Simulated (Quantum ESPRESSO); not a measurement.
# Zone-centre vibrations of SrO

SrO in the cubic space group Fm3̄m, with a = 5.061 Å. Zone-centre modes computed with LDA in Quantum ESPRESSO (a plane-wave cutoff of 1143 eV and 6 × 6 × 6 k-points), at the computed lattice constants. Each line is drawn with a width of 6 cm⁻¹, chosen for the plot; the lines are those of transverse modes, and the longitudinal ones of polar modes lie higher.

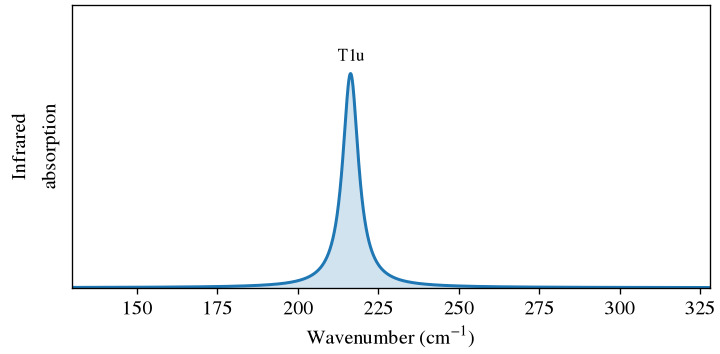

With two atoms in the primitive cell there are 3 optical modes. The two transverse ones lie at 216.4 cm⁻¹; the longitudinal one is lifted by its electric field.

Measured cost of this study's runs, whether or not they are used above (LDA, SrO, 2 atoms, k-mesh 6×6×6, cutoff 84 Ry), on shared hosts:

| program | run | hardware | wall time |
| --- | --- | --- | --- |
| Quantum ESPRESSO's pw.x | SCF | 4 MPI ranks of Intel Xeon Platinum 8488C (Sapphire Rapids) | 3.5 s |
| Quantum ESPRESSO's ph.x | phonons by linear response | 4 MPI ranks of Intel Xeon Platinum 8488C (Sapphire Rapids) | 34 s |
| Quantum ESPRESSO's dynmat.x | zone-centre modes, IR and Raman | 1 thread of Intel Xeon Platinum 8488C (Sapphire Rapids) | 0.59 s |

Each time is that of one step. Some steps read the files of earlier runs, which need not all be listed here.

[This study's Quantum ESPRESSO runs used version 7.5.]
